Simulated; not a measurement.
# TiSi: debugging inputs

This session on TiSi sets out to alter the input in ways that users do by mistake, and trace each outcome to its cause.

Method: DFT r2SCAN, scalar-relativistic, plane waves, PAW.

3 further runs of the same task are left out: 2 that didn't finish, 1 set aside as unsound or not needed. Runs told in other sessions of the task aren't counted.

## 1. The starting structure

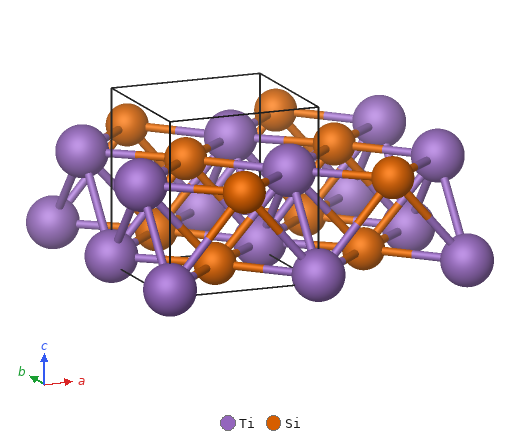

The starting structure, seen slightly off an axis (titanium purple, silicon orange). 2×2×1 cells are drawn. Atoms on the faces are drawn again on the opposite ones. The cell drawn here is the conventional one.

Structure file:

```cif
data_structure
_symmetry_space_group_name_H-M 'Amm2'
_symmetry_Int_Tables_number 38
_cell_length_a 3.7989
_cell_length_b 3.6134
_cell_length_c 4.2790
_cell_angle_alpha 90.000
_cell_angle_beta 90.000
_cell_angle_gamma 90.000
_cell_volume 58.74
loop_
_atom_site_label
_atom_site_type_symbol
_atom_site_symmetry_multiplicity
_atom_site_Wyckoff_symbol
_atom_site_fract_x
_atom_site_fract_y
_atom_site_fract_z
_atom_site_occupancy
Ti1 Ti 2 a 0.00000 0.50000 0.54484 1
Si1 Si 2 b 0.50000 0.50000 0.05666 1
```

The structure comes from the Materials Project (structure only); it is used as listed.

## 2. The base input

The input, input.yaml:

```yaml
crystal:
  lattice:
    - [3.798949, 0.0, 0.0]
    - [0.0, 1.806697, 2.139481]
    - [0.0, -1.806697, 2.139481]
  atoms:
    - { symbol: Ti, position: [0.0, 0.044836, 0.044836] }
    - { symbol: Si, position: [0.5, 0.556664, 0.556664] }
basis:
  ecutwfc: 500
kpoints:
  mp_grid: { grid: [12, 16, 16] }
hamiltonian:
  xc: r2scan
scf:
  occupations: { method: gaussian, width: 0.1 }
output:
  forces: true
  stress: true
  eigenvalues: true
  populations: true
```

It was run beforehand and gave: -1572.2495 eV/atom at zero smearing, pressure -1.93 GPa, largest force 0.043 eV/Å, no gap on the mesh, in 7 SCF cycles and 36 s.

The trials below also drop the population analysis, and some take a cap on SCF cycles, a coarser mesh or a wider smearing so that they end quickly.

## 3. Trial 1: the input is changed

The input, input.yaml:

```yaml
crystal:
  lattice:
    - [3.798949, 0.0, 0.0]
    - [0.0, 1.806697, 2.139481]
    - [0.0, -1.806697, 2.139481]
  atoms:
    - { symbol: Ti, position: [-0.0593694118, -0.0086581126, 0.035699694] }
    - { symbol: Si, position: [0.5156686579, 0.6044503329, 0.4922623771] }
basis:
  ecutwfc: 500
kpoints:
  mp_grid: { grid: [6, 8, 8] }
hamiltonian:
  xc: r2scan
scf:
  occupations: { method: gaussian, width: 0.1 }
output:
  forces: true
  stress: true
  eigenvalues: true
relax:
  adjacent_minimum: "off"
  f_tol: 0.005
  max_steps: 3
  cell: { stress_tol: 0.05 }
```

Launch:

```sh
dft run input.yaml --threads 1 --pin off --max-ram 2560MiB --backend cpu --events-out ev --progress --plain --runs-dir out
```

Log:

```text
Warning: RAYON_NUM_THREADS=1 ignored (pool sized by the plan → 1); use --threads N
Engine: dft, x86_64-unknown-linux-gnu
Pseudopotentials: kind: paw
Pseudopotential: Ti, paw, valence charge 12, recommended cutoff 500 eV (meta_gga), Ti.paw
Pseudopotential: Si, paw, valence charge 4, recommended cutoff 500 eV (meta_gga), Si.paw
Functional definition: r2SCAN
  parameter k0 = 0.174
  parameter k1 = 0.065
  parameter a1 = 4.9479
  exchange = r2scan_x(k0 = k0, k1 = k1, a1 = a1)
  correlation = r2scan_c
Crystal: 2 atoms, lattice volume = 29.369 Å³
Basis set: ecut = 500 eV, 741 PW (Γ), exchange–correlation on 120×96×96 points (64 copies of the dense FFT grid, shifted against one another)
Bands: 12, of which v1, the nominal top of the filled ones, is band 8 counted from 1 (7 counted from 0)
Symmetry: 1 space group operations
Space group: P1 (ITA 1), of the structure as read, at distance tolerance 3.1e-5 Å
k-points: 196 of 384 (time reversal used)
Non-local potential: Ti, projectors of the file, l = 0: 3, l = 1: 2, l = 2: 3, l = 3: 1
Non-local potential: Si, projectors of the file, l = 0: 2, l = 1: 2, l = 2: 2
PAW form: soft (Blöchl's): semilocal exchange-correlation on the pseudo side does not see the compensation charge
PAW frozen core: Ti, regenerated for the run's functional (the file was generated under x = pbe(κ = 0.804, μ = 0.2195149727645171), c = pbe(β = 0.06672455060314922))
PAW frozen core: Si, regenerated for the run's functional (the file was generated under x = pbe(κ = 0.804, μ = 0.2195149727645171), c = pbe(β = 0.06672455060314922))
PAW one-centre angular grid: Ti, 590 points (default); XC on 160 Gauss nodes
PAW one-centre angular grid: Si, 302 points (default); XC on 160 Gauss nodes
Initial density: superposition of atomic densities (neutral atoms: chi_scale 0, normalization atom), corrected by the library's trained network
Initial wavefunctions: pseudopotential atomic-orbital guess
Functional: x = r2scan, c = r2scan; τ floored in thin density (d = 2e-4 eV/Å³)
SCF iter   1: F=—  HF=-3143.743254 eV  |F-HF|=—  |Δ(HF+E_count)|=         —  Δρ=1.39e-2  dr2=5.39e-2  dr2_τ=2.83e-2  ethr=1.77e-3  ⟨swp⟩=5.0  Hψ=13853  notcnv=0
preconditioner: auto → none  [metal: Δε(μ)=0.021 eV  Ē_g=6.709 eV  σ=0.100 eV  W_gap=0.12  n_scr=6 (ndim 8)  ℏωp=19.4 eV  f_vac=0.000  D(μ)=0.82/eV (n_scr^D=2)  sad-step TF]
SCF iter   2: F=—  HF=-3143.787377 eV  |F-HF|=—  |Δ(HF+E_count)|=   4.41e-2  Δρ=4.53e-3  dr2=4.17e-3  dr2_τ=7.70e-4  ethr=3.37e-4  ⟨swp⟩=2.9  Hψ=6187  notcnv=0
SCF iter   3: F=—  HF=-3143.788295 eV  |F-HF|=—  |Δ(HF+E_count)|=   9.18e-4  Δρ=2.06e-3  dr2=8.12e-4  dr2_τ=5.41e-5  ethr=2.60e-5  ⟨swp⟩=2.4  Hψ=3162  notcnv=0
SCF iter   4: F=—  HF=-3143.788771 eV  |F-HF|=—  |Δ(HF+E_count)|=   4.76e-4  Δρ=6.77e-4  dr2=1.97e-4  dr2_τ=1.09e-5  ethr=5.08e-6  ⟨swp⟩=2.7  Hψ=3570  notcnv=0
SCF iter   5: F=—  HF=-3143.788756 eV  |F-HF|=—  |Δ(HF+E_count)|=   1.49e-5  Δρ=1.18e-4  dr2=1.75e-6  dr2_τ=1.81e-7  ethr=1.23e-6  ⟨swp⟩=2.1  Hψ=2995  notcnv=0
SCF iter   6: F=—  HF=-3143.788756 eV  |F-HF|=—  |Δ(HF+E_count)|=   2.12e-7  Δρ=1.90e-5  dr2=1.46e-7  dr2_τ=5.29e-9  ethr=1.10e-8  ⟨swp⟩=2.9  Hψ=3984  notcnv=0
SCF iter   7: F=-3143.788756 eV  HF=-3143.788756 eV  |F-HF|=2.22e-8  |Δ(HF+E_count)|=   1.98e-8  Δρ=9.01e-6  dr2=3.19e-8  dr2_τ=1.50e-9  ethr=6.25e-10  ⟨swp⟩=4.5  Hψ=7974  notcnv=0
SCF 1 converged in 7 iterations: F = -3143.788756 eV  dr2 = 3.19e-8
relax step   1: F+E_penalty+E_count = -3143.78875576 eV  Δ(F+E_penalty+E_count) = +0.000e0 eV  max|allowed force component| = 3.222e0 eV/Å  Δτ_max = 0.0000 Å  P = +9.488 GPa  Ω = 29.369 Å³  (7 SCF iters, dr2 threshold 1.00e-7 eV, accepted)
Crystal: 2 atoms, lattice volume = 27.936 Å³
Basis set: ecut = 500 eV, 707 PW (Γ), exchange–correlation on 120×96×96 points (64 copies of the dense FFT grid, shifted against one another)
Initial density: handed on by an earlier stage of this run
Initial wavefunctions: those handed on with the density
iter 1 solved again at ethr=1.70e-3 eV; its pass at ethr=3.10e-3 eV (dr2=2.71e-1 eV) is discarded
SCF iter   1: F=—  HF=-3144.191892 eV  |F-HF|=—  |Δ(HF+E_count)|=         —  Δρ=2.65e-2  dr2=2.72e-1  dr2_τ=1.22e0  ethr=1.70e-3  ⟨swp⟩=1.0  Hψ=16709  notcnv=0
preconditioner: auto → none  [metal: Δε(μ)=0.020 eV  Ē_g=6.880 eV  σ=0.100 eV  W_gap=0.11  n_scr=6 (ndim 8)  ℏωp=19.9 eV  f_vac=0.000  D(μ)=1.30/eV (n_scr^D=10)]
SCF iter   2: F=—  HF=-3144.346701 eV  |F-HF|=—  |Δ(HF+E_count)|=   1.55e-1  Δρ=1.00e-2  dr2=1.76e-2  dr2_τ=2.17e-3  ethr=1.70e-3  ⟨swp⟩=2.7  Hψ=4561  notcnv=0
SCF iter   3: F=—  HF=-3144.347208 eV  |F-HF|=—  |Δ(HF+E_count)|=   5.07e-4  Δρ=5.32e-3  dr2=3.41e-3  dr2_τ=2.49e-4  ethr=1.10e-4  ⟨swp⟩=2.1  Hψ=3830  notcnv=0
SCF iter   4: F=—  HF=-3144.349272 eV  |F-HF|=—  |Δ(HF+E_count)|=   2.06e-3  Δρ=3.36e-3  dr2=3.80e-3  dr2_τ=1.68e-4  ethr=2.13e-5  ⟨swp⟩=2.9  Hψ=4601  notcnv=0
SCF iter   5: F=—  HF=-3144.348825 eV  |F-HF|=—  |Δ(HF+E_count)|=   4.47e-4  Δρ=9.65e-4  dr2=8.25e-5  dr2_τ=1.15e-5  ethr=2.13e-5  ⟨swp⟩=2.2  Hψ=2897  notcnv=0
SCF iter   6: F=—  HF=-3144.348916 eV  |F-HF|=—  |Δ(HF+E_count)|=   9.02e-5  Δρ=1.81e-4  dr2=2.84e-6  dr2_τ=2.48e-7  ethr=5.16e-7  ⟨swp⟩=2.9  Hψ=3992  notcnv=0
SCF iter   7: F=-3144.348920 eV  HF=-3144.348920 eV  |F-HF|=7.24e-8  |Δ(HF+E_count)|=   4.04e-6  Δρ=3.11e-5  dr2=9.69e-8  dr2_τ=7.58e-9  ethr=1.25e-9  ⟨swp⟩=3.0  Hψ=9396  notcnv=0
SCF 2 converged in 7 iterations: F = -3144.348920 eV  dr2 = 9.69e-8
relax step   2: F+E_penalty+E_count = -3144.34891977 eV  Δ(F+E_penalty+E_count) = -5.602e-1 eV  max|allowed force component| = 8.457e-1 eV/Å  Δτ_max = 0.1479 Å  P = +8.357 GPa  Ω = 27.936 Å³  energy of the carried Pulay correction = +5.288e-4 eV  (7 SCF iters, dr2 threshold 2.00e-7 eV, accepted)
Crystal: 2 atoms, lattice volume = 29.142 Å³
iter 1 solved again at ethr=1.79e-4 eV; its pass at ethr=3.10e-3 eV (dr2=2.87e-2 eV) is discarded
SCF iter   1: F=—  HF=-3144.432078 eV  |F-HF|=—  |Δ(HF+E_count)|=         —  Δρ=1.02e-2  dr2=2.89e-2  dr2_τ=7.48e-2  ethr=1.79e-4  ⟨swp⟩=1.0  Hψ=16660  notcnv=0
preconditioner: auto → none  [metal: Δε(μ)=0.021 eV  Ē_g=6.646 eV  σ=0.100 eV  W_gap=0.12  n_scr=6 (ndim 8)  ℏωp=19.5 eV  f_vac=0.000  D(μ)=1.16/eV (n_scr^D=6)]
SCF iter   2: F=—  HF=-3144.477060 eV  |F-HF|=—  |Δ(HF+E_count)|=   4.50e-2  Δρ=3.73e-3  dr2=3.21e-3  dr2_τ=2.04e-4  ethr=1.79e-4  ⟨swp⟩=2.4  Hψ=4455  notcnv=0
SCF iter   3: F=—  HF=-3144.477917 eV  |F-HF|=—  |Δ(HF+E_count)|=   8.57e-4  Δρ=2.89e-3  dr2=3.23e-3  dr2_τ=1.39e-4  ethr=2.00e-5  ⟨swp⟩=2.1  Hψ=3210  notcnv=0
SCF iter   4: F=—  HF=-3144.477403 eV  |F-HF|=—  |Δ(HF+E_count)|=   5.14e-4  Δρ=1.13e-3  dr2=1.74e-4  dr2_τ=1.26e-5  ethr=2.00e-5  ⟨swp⟩=2.2  Hψ=2926  notcnv=0
SCF iter   5: F=—  HF=-3144.477493 eV  |F-HF|=—  |Δ(HF+E_count)|=   9.00e-5  Δρ=3.97e-4  dr2=1.45e-5  dr2_τ=8.85e-7  ethr=1.09e-6  ⟨swp⟩=2.5  Hψ=3319  notcnv=0
SCF iter   6: F=—  HF=-3144.477508 eV  |F-HF|=—  |Δ(HF+E_count)|=   1.55e-5  Δρ=1.03e-4  dr2=1.23e-6  dr2_τ=5.90e-8  ethr=9.06e-8  ⟨swp⟩=2.8  Hψ=3805  notcnv=0
SCF iter   7: F=—  HF=-3144.477511 eV  |F-HF|=—  |Δ(HF+E_count)|=   2.24e-6  Δρ=2.30e-5  dr2=5.12e-8  dr2_τ=5.18e-9  ethr=7.67e-9  ⟨swp⟩=3.0  Hψ=3955  notcnv=0
SCF iter   8: F=—  HF=-3144.477511 eV  |F-HF|=—  |Δ(HF+E_count)|=   5.57e-8  Δρ=4.55e-6  dr2=2.16e-9  dr2_τ=2.85e-10  ethr=3.20e-10  ⟨swp⟩=2.6  Hψ=3826  notcnv=0
SCF iter   9: F=—  HF=-3144.477511 eV  |F-HF|=—  |Δ(HF+E_count)|=   2.33e-9  Δρ=1.09e-6  dr2=1.55e-10  dr2_τ=1.30e-11  ethr=1.35e-11  ⟨swp⟩=2.2  Hψ=3679  notcnv=0
SCF iter  10: F=-3144.477511 eV  HF=-3144.477511 eV  |F-HF|=0.00e0  |Δ(HF+E_count)|=  1.44e-10  Δρ=1.56e-7  dr2=3.81e-12  dr2_τ=4.50e-13  ethr=1.00e-12  ⟨swp⟩=5.8  Hψ=9508  notcnv=0
SCF 3 converged in 10 iterations: F = -3144.477511 eV  dr2 = 3.81e-12
relax step   3: F+E_penalty+E_count = -3144.47751078 eV  Δ(F+E_penalty+E_count) = -1.286e-1 eV  max|allowed force component| = 4.428e-1 eV/Å  Δτ_max = 0.0257 Å  P = -0.276 GPa  Ω = 29.142 Å³  energy of the carried Pulay correction = +8.194e-5 eV  (10 SCF iters, accepted)
Step failed. What follows is not a result of the run: it is the report of the last solve that finished, which converged after 10 SCF iterations.
Free energy (F): -3144.477511 eV
Harris-Foulkes:  -3144.477511 eV  (|F-HF|=0.00e0)
Internal energy: -3144.471646 eV  (E = F + TS)
E sigma→0 (E₀):  -3144.474578 eV
Entropy (-TS):   -0.005865 eV (-2.933 meV/atom)
Fermi energy:    13.463594 eV
--- Per-component energies (eV) ---
  E_band       = -141.972054
  E_kinetic    = 317.218814
  E_local      = -953.408817  (includes V_loc(G=0)·N_el)
  E_nonlocal   = 32.309443
  E_hartree    = 409.992791
  E_xc         = -146.481183
  E_vxc        = -185.855338  (∫ρ·V_xc dr)
  E_paw        = -1576.751512  (= ΣΔE_a)
  E_vpaw       = -183.557780  (= ΣTr[D̂ρ^β])
  E_aug_tail   = 0.000092  (compensation charges beyond the density's cutoff)
  E_vtau       = 11.335943  (kinetic-family band-sum trace: ∫τ·v_τ [+ j·A + Jᵃ·Aᵃ] dr)
  E_ewald      = -1227.021384
  E_core_change = -0.329890  (= ΣΔE_core)
  E_smearing   = -0.005865  (= −TS)
  E_closure    = -0.000000  (closes the sum)
  Σ components = -3144.477511   (vs F -3144.477511, Δ=0.00e0)
--- Forces (eV/Å), atoms counted from 1 ---
  atom   1  Ti     0.44276455     0.31805091     0.07157737
  atom   2  Si    -0.44276408    -0.31804776    -0.07158552
  max |Σ_I F_I| component: 8.15e-6 eV/Å
--- Stress (GPa, compression-positive) ---
        0.986804       0.962634       0.742214
        0.962634       0.518475      -0.229383
        0.742214      -0.229383      -2.508454
  P = ⅓ Tr σ = -0.3344 GPa (-3.344 kbar)
--- Band table (eV; the first three rows and the last of 196) ---
  k-point 0: bands = ["-45.6081", "-20.9799", "-20.5349", "-20.4313", "1.0068", "10.8812", "11.6707", "12.2021", "15.2268", "16.0697", "16.6338", "18.9577"]
  k-point 1: bands = ["-45.5973", "-20.9689", "-20.5890", "-20.4602", "1.3406", "11.0811", "11.5043", "12.1535", "15.4980", "16.1239", "16.2849", "17.3818"]
  k-point 2: bands = ["-45.5712", "-20.9422", "-20.7820", "-20.4638", "2.3155", "10.8142", "11.0649", "11.9489", "15.7241", "15.8722", "15.9974", "16.7783"]
  k-point 195: bands = ["-45.4668", "-21.0136", "-20.9164", "-20.8713", "8.2328", "9.4370", "9.8905", "10.3040", "15.7458", "15.9705", "16.2646", "17.7036"]
End of that report.
Error: variable-cell relaxation did not converge after 3 steps: max|allowed force component| = 4.43e-1 eV/Å (threshold 5.0e-3), largest principal stress residual = 2.66e0 GPa on the free part of the cell (threshold 5.0e-2). Raise `relax.max_steps` over both its present limit and 3, loosen the thresholds, or start from a cell closer to the target (`relax.cell.p_target` or `relax.cell.sigma_target`). Where this run's directory can be resumed (`checkpoint.write`), a resume goes on for up to `relax.max_steps` more
```

Run time: 40 s. Hardware: 1 thread of Intel Xeon Platinum 8488C (Sapphire Rapids), shared host; peak memory 0.53 GiB.

Cause: The run did not converge. The fault is a relaxation cut at too few steps. Forces or stress still stood over their tolerances at the last step allowed. The cure is more steps.

[end of part 1 of 2]
